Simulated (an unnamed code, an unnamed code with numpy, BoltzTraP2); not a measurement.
# NaYS2: |S| of holes against n = N_ionised, fitted and tested on a withheld row

System: NaYS2, 1 Na, 1 Y and 2 S in the cell, space group R-3m. Cell as run: a = 7.006, b = 7.006, c = 7.006 Å, angles 32.8, 32.8, 32.8°, 4 atoms. From the study “NaYS2: polar coupling, polarons and model mobilities”.

Method: DFT LDA, scalar-relativistic, plane waves, PAW (unnamed code). Settings shared by all rows: cutoff 420 eV. The relaxation-time mobilities include in-scattering, computed again from the inputs after a first pass without it. The continuum model cannot tell whether a carrier traps itself on a few atoms, as holes do in many halides and oxides. Two models stand side by side: the polaron model dresses the carrier and counts polar modes alone, while the relaxation-time model keeps the bare mass and adds acoustic and impurity scattering, so their mobilities need not agree. Hellwarth's formula also reads low where kT is well under the phonon energy, by about 3kT/2ħω. These are closed-form models on parabolic, isotropic bands, good for trends.

Parabolic valleys; elastic rates added, polar scattering with in-scattering (Rode's ladder).

Computed values, one withheld:

```
n = N_ionised (cm⁻³)  |S| of holes (μV/K)
            1.000e15                 1137
            1.000e16                  939
            1.000e17                  741
            1.000e18                    ?
            1.000e19                  360
            1.000e20                  183
```

**Question.** Fit the rows given and predict the |S| of holes at n = N_ionised = 1.000e18 cm⁻³.

**Law.** For a non-degenerate semiconductor the Seebeck coefficient moves by (k/e) ln 10 = 198 μV/K for each decade of carriers, a straight line in log10 n. Only rows with |S| over 200 μV/K (a picked bound, near the onset of degeneracy) and past any maximum of |S| are used. In symbols, S = c0 + c1 log10 n, with |S| of holes in μV/K.

**Fit.** Least squares on 4 rows: the means are 16.75 for log10 n and 794.25 for the value; the sums about the means are Sxx = 8.75 and Sxy = -1698.75. So c1 = Sxy/Sxx = -194.14 and c0 = 794.25 − c1 × 16.75 = 4046.14.

```
n = N_ionised (cm⁻³)  log10 n  computed     fit  computed − fit
            1.000e15       15      1137  1134.0             3.0
            1.000e16       16       939   939.9            -0.9
            1.000e17       17       741   745.8            -4.8
            1.000e19       19       360   357.5             2.5
```

The slope is -194 μV/K a decade, 98 % of the non-degenerate 198.

**Prediction.** At n = N_ionised = 1.000e18 cm⁻³, log10 n = 18, so the law predicts 551.6 μV/K. The computed value is 547 μV/K, 4.6 below the prediction (0.8 % of it). The row lies between fitted rows, so this is an interpolation. The miss is 1.5 times the rms residual of the fit, 3.1.

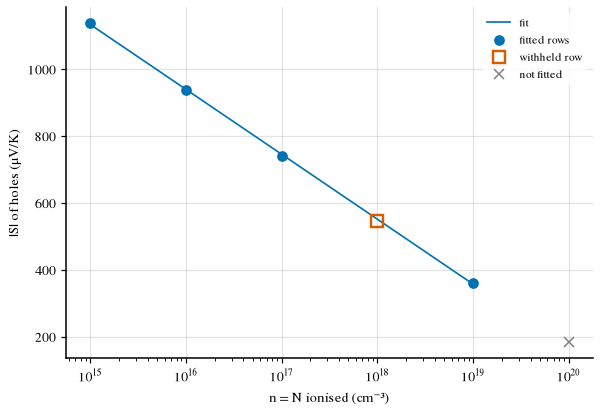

The rows, the fitted law and the withheld row.

Measured cost of this study's runs, whether or not they are used above (LDA, NaYS2, 4 atoms), all on 2 threads of Arm Neoverse V2, shared host:

| program | run | k-mesh | cutoff | dense mesh | runs | wall time |
| --- | --- | --- | --- | --- | --- | --- |
| unnamed code | SCF | 6×6×6 | 420 eV | – | 3 | 1.6 to 4.9 s each |
| unnamed code | relaxation of atoms | 9×9×9 | 420 eV | – | 1 | 17 s |
| unnamed code | SCF, dense-mesh levels and bands, from a saved state | 9×9×9 | 420 eV | 15×15×15 | 1 | 18 s |
| unnamed code | SCF and states at listed k-points, from a saved state | 9×9×9 | 420 eV | – | 3 | 5 to 8.3 s each |
| BoltzTraP2 | BoltzTraP2 interpolation and integration | – | – | 15×15×15 | 1 | 4 s |
| unnamed code | relaxation of atoms and states at listed k-points | 6×6×6 | 420 eV | – | 6 | 7.2 to 14 s each |
| unnamed code | DFPT phonons | 9×9×9 | 420 eV | – | 1 | 5.1 min |

[Launcher and loader lines and one remark on files are left out of these logs.]

[Logs are printed without paths, hosts, clocks, repeated set-up lines and the standing remarks that a program may print on its own settings, such as how far it seeks lower states.]

[Hosts, paths, dates, database ids (printed as entryN), source tags and the programs' standing remarks are cut or masked in the printed files.]
